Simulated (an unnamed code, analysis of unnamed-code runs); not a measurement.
## Formation energy and levels of the hydrogen interstitial H_i (bond centre, by N) in Li9S3N (Pm-3m)

Charge states of H_i (bond centre, by N) in Li9S3N (Pm-3m), set against the band edges. Model: a cell of 104 host atoms with 1 H put in.

Program: the unnamed code. Level of theory: place-levels on PBEsol runs: charge-transition levels and formation energies with image-charge correction and potential alignment at the atomic sites. Results are calculated unless marked as measured.

### Step 1. The structure

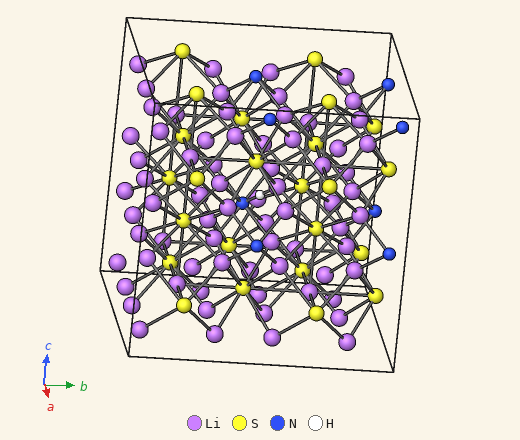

The starting structure, seen slightly off an axis (lithium purple, sulfur yellow, nitrogen blue, hydrogen white). Bonds to atoms that aren't drawn are left out.

The cell holds 105 atoms: 72 Li, 24 S, 8 N and 1 H. Cell: a = 10.909 Å, b = 10.909 Å, c = 10.909 Å, α = 90.0°, β = 90.0°, γ = 90.0°. It derives from Li9S3N (space group Pm-3m). Nearest the centre at fractional (0.554, 0.554, 0.554): H105 at 0.00 Å, N104 at 1.02 Å, Li93 at 1.03 Å, Li44 at 1.96 Å, Li69 at 1.96 Å, Li87 at 1.96 Å, Li60 at 2.58 Å, Li27 at 2.58 Å.

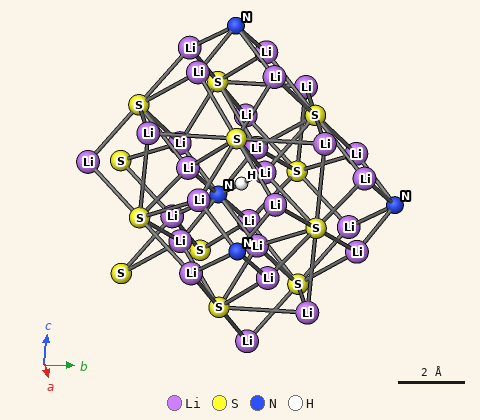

The atoms within 5 Å of the centre.

Screening for the image-charge correction: ε∞ = 4.54, ε0 = 11.18, from a response run on this crystal (DFPT, PBEsol) at that run's own cell.

The cell's shortest repeat is 10.9 Å.

### Step 2. The runs of each charge state

Levels follow from differences of total energies between charge states, each relaxed by itself.

Random displacements of about 0.05 Å break the site symmetry at the start, so that the relaxation can reach a distorted minimum if there is one. Forces are taken at the zone centre alone. The cell holds 1 electron fewer than the neutral one, with a uniform background that keeps it neutral on the whole.

The sampling was tested on the host first: at the k-points planned (1x1x1 Gamma-centred) its energy lies 0.006 eV an atom from the dense-mesh value, under the bound of 0.02 eV set for this test; that bounds the host's error, not the defect's.

One state's input; the others differ in charge, spin, start and seed, and in occupations where the table says so.

File qp1.relax_smeared/input.yaml:

```yaml
crystal:
  lattice:
    - [10.90945604, 0.0, 0.0]
    - [0.0, 10.90945604, 0.0]
    - [0.0, 0.0, 10.90945604]
  atoms:
    - { symbol: Li, position: [0.39151863, 0.10848137, 0.39151863] }
    - { symbol: Li, position: [0.10848137, 0.10848137, 0.10848137] }
    - { symbol: Li, position: [0.39151863, 0.39151863, 0.39151863] }
    - { symbol: Li, position: [0.10848137, 0.39151863, 0.10848137] }
    - { symbol: Li, position: [0.39151863, 0.10848137, 0.10848137] }
    - { symbol: Li, position: [0.39151863, 0.39151863, 0.10848137] }
    - { symbol: Li, position: [0.25, 0.25, 0.25] }
    - { symbol: Li, position: [0.10848137, 0.39151863, 0.39151863] }
    - { symbol: Li, position: [0.10848137, 0.10848137, 0.39151863] }
    - { symbol: S, position: [0.25, 0.25, 0.0] }
    - { symbol: S, position: [0.0, 0.25, 0.25] }
    - { symbol: S, position: [0.25, 0.0, 0.25] }
    - { symbol: "N", position: [0.0, 0.0, 0.0] }
    - { symbol: Li, position: [0.39151863, 0.10848137, 0.89151863] }
    - { symbol: Li, position: [0.10848137, 0.10848137, 0.60848137] }
    - { symbol: Li, position: [0.39151863, 0.39151863, 0.89151863] }
    - { symbol: Li, position: [0.10848137, 0.39151863, 0.60848137] }
    - { symbol: Li, position: [0.39151863, 0.10848137, 0.60848137] }
    - { symbol: Li, position: [0.39151863, 0.39151863, 0.60848137] }
    - { symbol: Li, position: [0.25, 0.25, 0.75] }
    - { symbol: Li, position: [0.10848137, 0.39151863, 0.89151863] }
    - { symbol: Li, position: [0.10848137, 0.10848137, 0.89151863] }
    - { symbol: S, position: [0.25, 0.25, 0.5] }
    - { symbol: S, position: [0.0, 0.25, 0.75] }
    - { symbol: S, position: [0.25, 0.0, 0.75] }
    - { symbol: "N", position: [0.0, 0.0, 0.5] }
    - { symbol: Li, position: [0.39151863, 0.60848137, 0.39151863] }
    - { symbol: Li, position: [0.10848137, 0.60848137, 0.10848137] }
    - { symbol: Li, position: [0.39151863, 0.89151863, 0.39151863] }
    - { symbol: Li, position: [0.10848137, 0.89151863, 0.10848137] }
    - { symbol: Li, position: [0.39151863, 0.60848137, 0.10848137] }
    - { symbol: Li, position: [0.39151863, 0.89151863, 0.10848137] }
    - { symbol: Li, position: [0.25, 0.75, 0.25] }
    - { symbol: Li, position: [0.10848137, 0.89151863, 0.39151863] }
    - { symbol: Li, position: [0.10848137, 0.60848137, 0.39151863] }
    - { symbol: S, position: [0.25, 0.75, 0.0] }
    - { symbol: S, position: [0.0, 0.75, 0.25] }
    - { symbol: S, position: [0.25, 0.5, 0.25] }
    - { symbol: "N", position: [0.0, 0.5, 0.0] }
    - { symbol: Li, position: [0.39151863, 0.60848137, 0.89151863] }
    - { symbol: Li, position: [0.10848137, 0.60848137, 0.60848137] }
    - { symbol: Li, position: [0.39151863, 0.89151863, 0.89151863] }
    - { symbol: Li, position: [0.10848137, 0.89151863, 0.60848137] }
    - { symbol: Li, position: [0.39151863, 0.60848137, 0.60848137] }
    - { symbol: Li, position: [0.39151863, 0.89151863, 0.60848137] }
    - { symbol: Li, position: [0.25, 0.75, 0.75] }
    - { symbol: Li, position: [0.10848137, 0.89151863, 0.89151863] }
    - { symbol: Li, position: [0.10848137, 0.60848137, 0.89151863] }
    - { symbol: S, position: [0.25, 0.75, 0.5] }
    - { symbol: S, position: [0.0, 0.75, 0.75] }
    - { symbol: S, position: [0.25, 0.5, 0.75] }
    - { symbol: "N", position: [0.0, 0.5, 0.5] }
    - { symbol: Li, position: [0.89151863, 0.10848137, 0.39151863] }
    - { symbol: Li, position: [0.60848137, 0.10848137, 0.10848137] }
    - { symbol: Li, position: [0.89151863, 0.39151863, 0.39151863] }
    - { symbol: Li, position: [0.60848137, 0.39151863, 0.10848137] }
    - { symbol: Li, position: [0.89151863, 0.10848137, 0.10848137] }
    - { symbol: Li, position: [0.89151863, 0.39151863, 0.10848137] }
    - { symbol: Li, position: [0.75, 0.25, 0.25] }
    - { symbol: Li, position: [0.60848137, 0.39151863, 0.39151863] }
    - { symbol: Li, position: [0.60848137, 0.10848137, 0.39151863] }
    - { symbol: S, position: [0.75, 0.25, 0.0] }
    - { symbol: S, position: [0.5, 0.25, 0.25] }
    - { symbol: S, position: [0.75, 0.0, 0.25] }
    - { symbol: "N", position: [0.5, 0.0, 0.0] }
    - { symbol: Li, position: [0.89151863, 0.10848137, 0.89151863] }
    - { symbol: Li, position: [0.60848137, 0.10848137, 0.60848137] }
    - { symbol: Li, position: [0.89151863, 0.39151863, 0.89151863] }
    - { symbol: Li, position: [0.60848137, 0.39151863, 0.60848137] }
    - { symbol: Li, position: [0.89151863, 0.10848137, 0.60848137] }
    - { symbol: Li, position: [0.89151863, 0.39151863, 0.60848137] }
    - { symbol: Li, position: [0.75, 0.25, 0.75] }
    - { symbol: Li, position: [0.60848137, 0.39151863, 0.89151863] }
    - { symbol: Li, position: [0.60848137, 0.10848137, 0.89151863] }
    - { symbol: S, position: [0.75, 0.25, 0.5] }
    - { symbol: S, position: [0.5, 0.25, 0.75] }
    - { symbol: S, position: [0.75, 0.0, 0.75] }
    - { symbol: "N", position: [0.5, 0.0, 0.5] }
    - { symbol: Li, position: [0.89151863, 0.60848137, 0.39151863] }
    - { symbol: Li, position: [0.60848137, 0.60848137, 0.10848137] }
    - { symbol: Li, position: [0.89151863, 0.89151863, 0.39151863] }
    - { symbol: Li, position: [0.60848137, 0.89151863, 0.10848137] }
    - { symbol: Li, position: [0.89151863, 0.60848137, 0.10848137] }
    - { symbol: Li, position: [0.89151863, 0.89151863, 0.10848137] }
    - { symbol: Li, position: [0.75, 0.75, 0.25] }
    - { symbol: Li, position: [0.60848137, 0.89151863, 0.39151863] }
    - { symbol: Li, position: [0.60848137, 0.60848137, 0.39151863] }
    - { symbol: S, position: [0.75, 0.75, 0.0] }
    - { symbol: S, position: [0.5, 0.75, 0.25] }
    - { symbol: S, position: [0.75, 0.5, 0.25] }
    - { symbol: "N", position: [0.5, 0.5, 0.0] }
    - { symbol: Li, position: [0.89151863, 0.60848137, 0.89151863] }
    - { symbol: Li, position: [0.60848137, 0.60848137, 0.60848137] }
    - { symbol: Li, position: [0.89151863, 0.89151863, 0.89151863] }
    - { symbol: Li, position: [0.60848137, 0.89151863, 0.60848137] }
    - { symbol: Li, position: [0.89151863, 0.60848137, 0.60848137] }
    - { symbol: Li, position: [0.89151863, 0.89151863, 0.60848137] }
    - { symbol: Li, position: [0.75, 0.75, 0.75] }
    - { symbol: Li, position: [0.60848137, 0.89151863, 0.89151863] }
    - { symbol: Li, position: [0.60848137, 0.60848137, 0.89151863] }
    - { symbol: S, position: [0.75, 0.75, 0.5] }
    - { symbol: S, position: [0.5, 0.75, 0.75] }
    - { symbol: S, position: [0.75, 0.5, 0.75] }
    - { symbol: "N", position: [0.5, 0.5, 0.5] }
    - { symbol: H, position: [0.554215, 0.554215, 0.554215] }
  host:
    repeats: [2, 2, 2]
    atoms:
      - { symbol: Li, position: [0.78303726, 0.21696274, 0.78303726] }
      - { symbol: Li, position: [0.21696274, 0.21696274, 0.21696274] }
      # ... 11 more atoms of the perfect host
total_charge: 1
basis:
  ecutwfc: 420
  xc_grid: 2
hamiltonian:
  xc: pbesol
kpoints:
  mp_grid: { grid: [1, 1, 1] }
scf:
  occupations: { method: fermi_dirac, width: 0.01 }
  max_iter: 60
output:
  forces: true
  charged_corrections:
    epsilon: 4.54
    static_epsilon: 11.18
    defect_position: [0.554215, 0.554215, 0.554215]
relax:
  f_tol: 0.01
  max_steps: 80
  random_displacement: { amplitude: 0.05, seed: 4768 }
checkpoint:
  write: "../qp1.relax_smeared.run"
  compress: false
  write_wavefunctions: true
  write_every: 100000
```

Command:

```bash
dft run input.yaml --threads 4 --pin off --max-ram 7536MiB --backend cpu --events-out ev --progress --plain --runs-dir out
```

The run of this state that the levels use, under PBEsol:

File qp1.point/input.yaml:

```yaml
crystal:
  checkpoint: "../qp1.relax_smeared.run"
  host: checkpoint
total_charge: 1
basis:
  ecutwfc: 420
  xc_grid: 2
hamiltonian:
  xc: pbesol
kpoints:
  mp_grid: { grid: [1, 1, 1] }
scf:
  occupations: { method: fermi_dirac, width: 0.01 }
  max_iter: 60
output:
  forces: true
  eigenvalues: true
  charged_corrections:
    epsilon: 4.54
    static_epsilon: 11.18
    defect_position: [0.554215, 0.554215, 0.554215]
  eigenstates: { localisation: true }
  populations: true
  band_densities: [{ bands: [v1, v1] }, { bands: [c1, c1] }]
  write_density: true
  write_potential: true
  volumetric_format: npy
  elf: true
checkpoint:
  read: "../qp1.relax_smeared.run"
  write: "../qp1.point.run"
  compress: false
  write_wavefunctions: false
  write_every: 100000
```

Relaxations under PBEsol at the zone centre alone; times on 4 threads of Arm Neoverse V2, shared host:

| charge | moment (μB) | occupations | outcome | steps | largest displacement against the far atoms (Å) | time |
| --- | --- | --- | --- | --- | --- | --- |
| 0 | 1 | fermi-dirac | converged | 17 | 0.95 | 4.2 min |
| +1 | 0 | fermi-dirac | converged | 10 | 0.95 | 71 s |

Single points under PBEsol at the zone centre alone; times on 4 threads of Arm Neoverse V2, shared host:

| charge | moment (μB) | occupations | outcome | time |
| --- | --- | --- | --- | --- |
| 0 | 1 | fermi-dirac | converged | 24 s |
| +1 | 0 | fermi-dirac | converged | 17 s |

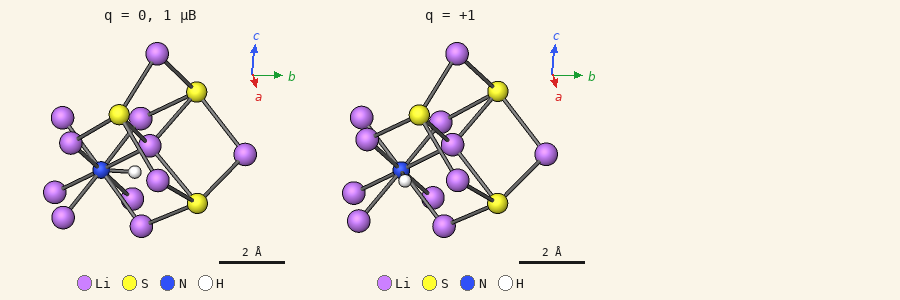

The structures near the centre after relaxation with PBEsol, by charge.

Distances (Å) from H105 to the nearest atoms after relaxation with PBEsol:

| charge | moment (μB) | 1. | 2. | 3. | 4. | 5. | 6. |
| --- | --- | --- | --- | --- | --- | --- | --- |
| 0 | 1 | N 1.06 | Li 1.87 | Li 1.87 | Li 1.87 | Li 1.88 | Li 2.84 |
| +1 | 0 | N 1.04 | Li 1.89 | Li 1.89 | Li 1.89 | Li 1.90 | Li 2.84 |

### Step 3. place-levels, PBEsol

A charged cell interacts with its images and the background, and its potential has another zero than the host's. place-levels removes the first by a point-charge model, screened by the static dielectric constant since the ions have relaxed around the charge, and the second by comparing potentials at atoms far from the defect.

The host is a run of the defect-free crystal in the same cutoffs, grids and k-points, so that basis and sampling errors cancel in part in the differences. Its band edges come from a run of the primitive cell that searches the zone for them. Chemical potentials are energies per atom of H (H2 molecule), run with the same functional and cutoff.

File levels.point.yaml:

```yaml
host:
  run: host.point.run
  levels_from: { run: edges.point.run }
states: [q0_M1.point.run, qp1.point.run]
geometry_from:
  q0_M1.point.run: q0_M1.relax_smeared.run
  qp1.point.run: qp1.relax_smeared.run
  host.point.run: host.relax.run
chemical_potentials:
  H:
    energy: -15.609288
    dataset: "<sha256 of the dataset>"
epsilon: 4.54
static_epsilon: 11.18
vertical:
  - { from: qp1.point.run, to: qp1.point_neutral.run }
```

Command:

```bash
dft place-levels levels.point.yaml -- --threads 4 --pin off --max-ram 7536MiB
```

Numbers of over 12 decimals in the logs are rounded to 6 here.

Output:

```text
[... repeated set-up lines and file paths are left out, and long positions are rounded to six places ...]
(+1/0) 2.077 eV above the valence edge, 0.289 eV under the conduction edge
formation energy of charge +1: -1.512 eV with the Fermi level at the valence edge
formation energy of charge 0: +0.565 eV with the Fermi level at the valence edge
vertical +1 to 0: no energy, since no alignment is typed
  the change from vertical[0].from (qp1.point.run) to vertical[0].to (qp1.point_neutral.run): by its potential at epsilon 4.54 it stands at 0.530 0.501 0.500, with an rms radius of about 7.1 Å (4.3 4.0 4.0 Å across the planes of the cell's vectors); [...]
  edges by pbesol of host.levels_from (edges.point.run), its mesh sampled to repeats of 27.27 Å (the valence edge -0.011 eV and the conduction edge -0.005 eV from those of the host's own run), gap 2.365 eV; the host is sampled to repeats of 10.91 Å
  the defect's cells are sampled to repeats of 10.91 Å, like sampling
  charge +1: -39012.2341 eV with its correction of +0.196 eV, at epsilon 11.18, aligned at sites: +0.0245 eV, mean over 49 atomic sites at or beyond 5.45 Å from the defect at [0.5542, 0.5542, 0.5542], with +0.000236 for the charge's moments and without [...]
  charge 0: +0.000 eV for its dipole among its images, +0.002 omitted
  of states[1] (qp1.point.run): it parts from the run at its places by a charge that spreads by about 4.3 Å along one vector (1.9 Å or more is wide), by its potential at epsilon 4.54, taken for that of held ions (one typed too small widens it), where the cell [...]
  of states[0] (q0_M1.point.run): its only k-point is the zone centre, where a defect's energies can be off by tenths of an eV or more: see "From the zone centre to a mesh" in the quickstart; [...]
  of vertical[0].from (qp1.point.run): its only k-point is the zone centre, where a defect's energies can be off by tenths of an eV or more: see "From the zone centre to a mesh" in the quickstart; [...]
  vertical[0].to (qp1.point_neutral.run): levels filled in part (TS 0.003 eV): its energy is of no whole electron's
  of vertical[0].to (qp1.point_neutral.run): its only k-point is the zone centre, where a defect's energies can be off by tenths of an eV or more: see "From the zone centre to a mesh" in the quickstart; [...]
```

The job ended after 0.23 s (4 threads of Arm Neoverse V2, shared host).

Levels between the charges placed, in eV above the valence top:

|  | gap (eV) | (+1/0) |
| --- | --- | --- |
| PBEsol | 2.37 | 2.08 |

Corrections by state:

| charge | moment (μB) | image terms and alignment (eV) | band filling (eV) | ε used | over the lowest of its charge, as the program ranks them, band filling apart (eV) |
| --- | --- | --- | --- | --- | --- |
| +1 | 0.0 | 0.196 | - | 11.18 | 0.000 |
| 0 | 1.0 | 0.000 | - | - | 0.000 |

The charged structures listed were also run neutral, and place-levels reads from each pair, by the potential or the spins, how wide the charge is by which they differ; that can be the carrier of either run.

| charge | rms radius (Å) | spread where it is widest against the cell (Å) | wide from (Å) | reading |
| --- | --- | --- | --- | --- |
| +1 | 7.1 | 4.31 | 1.89 | wide |

The neutral runs of these pairs need not share the spin of the lowest neutral state, and very wide values only mean spread over the cell.

From the program's caveats on the states, each cut to its opening words:

- charge +1: it parts from the run at its places by a charge that spreads by about 4.3 Å along one vector (1.9 Å or more is wide), by its potential at epsilon 4.54, taken [...]
- charge +1, 0 (1 μB): its only k-point is the zone centre, where a defect's energies can be off by tenths of an eV or more
- charge +1: its displacements don't fall off away from the defect: farther atoms stand 0.011 Å off the host's places
- charge 0 (1 μB): its displacements don't fall off away from the defect: farther atoms stand 0.017 Å off the host's places
- charge 0 (1 μB): flagged: stability check not made

Chemical potentials of the elements' reference phases, run alike. Formation energies (elemental references), with the Fermi level at the valence top and at the conduction bottom (gap 2.37 eV):

| charge | at valence top (eV) | at conduction bottom (eV) | correction included (eV) |
| --- | --- | --- | --- |
| +1 | -1.51 | 0.85 | 0.20 |
| 0 | 0.56 | 0.56 | 0.00 |

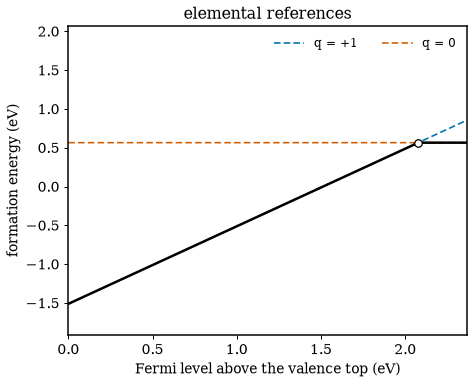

Formation energy against Fermi level; the thick line follows the lowest charge state and circles mark the transition levels.

The charge transition levels (eV, zero at the valence-band top of the host):

|  | conduction bottom | valence top |
| --- | --- | --- |
| H_i (bond centre, by N) | 2.37 | 0.00 |

|  | level | energy (eV) |
| --- | --- | --- |
| H_i (bond centre, by N) | (+1/0) | 2.08 |

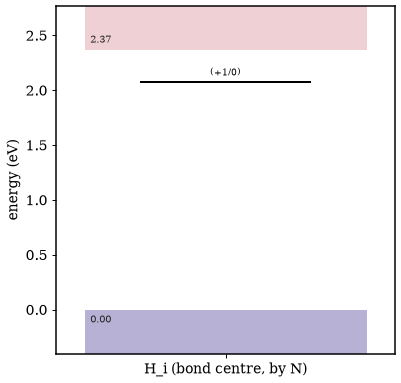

Charge transition levels. Shaded: valence and conduction bands.

### Step 4. What came out

| Quantity | Value |
| --- | --- |
| gap of the host | 2.37 eV (PBEsol) |
| level (plus 1/0) | 2.08 eV above the valence top |
| lowest of the charges placed, just above the valence top (0.02 eV) | +1 |
| lowest of the charges placed, just below the conduction bottom (0.02 eV) | 0 |
| lowest formation energy at mid-gap of the charges run, elemental references | -0.33 eV |

What this shows: Of the charges placed (0 and +1), the lowest changes at 2.08 eV (+1/0) above the valence top, in a gap of 2.37 eV. Charges above +1 and below 0 were not placed, so these runs say nothing of levels that involve them. States placed: +1 at 0 μB; 0 at 1 μB. Other spin states or structures, where not listed, weren't placed. At charge 0 and +1 the atom put in ends up to 0.9 Å from its starting place, so the name tells the start alone and the levels can join different sites. H is taken at its element; compounds, which aren't counted here, bound the chemical potentials and would shift these formation energies. Limits: sampling at the zone centre alone can move energies of charged and open-shell states by tenths of an eV or more in cells of this size; PBEsol makes the gap too small and tends to spread out bound carriers; where a gas molecule sets a chemical potential or the host's formation energy, its binding is uncorrected.

[Logs are printed without paths, hosts, clocks, repeated set-up lines and the standing remarks that a program may print on its own settings, such as how far it seeks lower states.]

[Hosts, paths, dates, database ids (printed as entryN), source tags and the programs' standing remarks are cut or masked in the printed files.]

[Where a table of states has a column of steps, it counts the stored structures, which are thinned; the runs took as many ionic steps or more.]

[A defect's name tells the site on which it was built; relaxed atoms can leave that site.]

[For some hosts the program warned that the k-mesh of the response run may be too coarse for force constants and the static dielectric constant; such warnings are not shown here.]
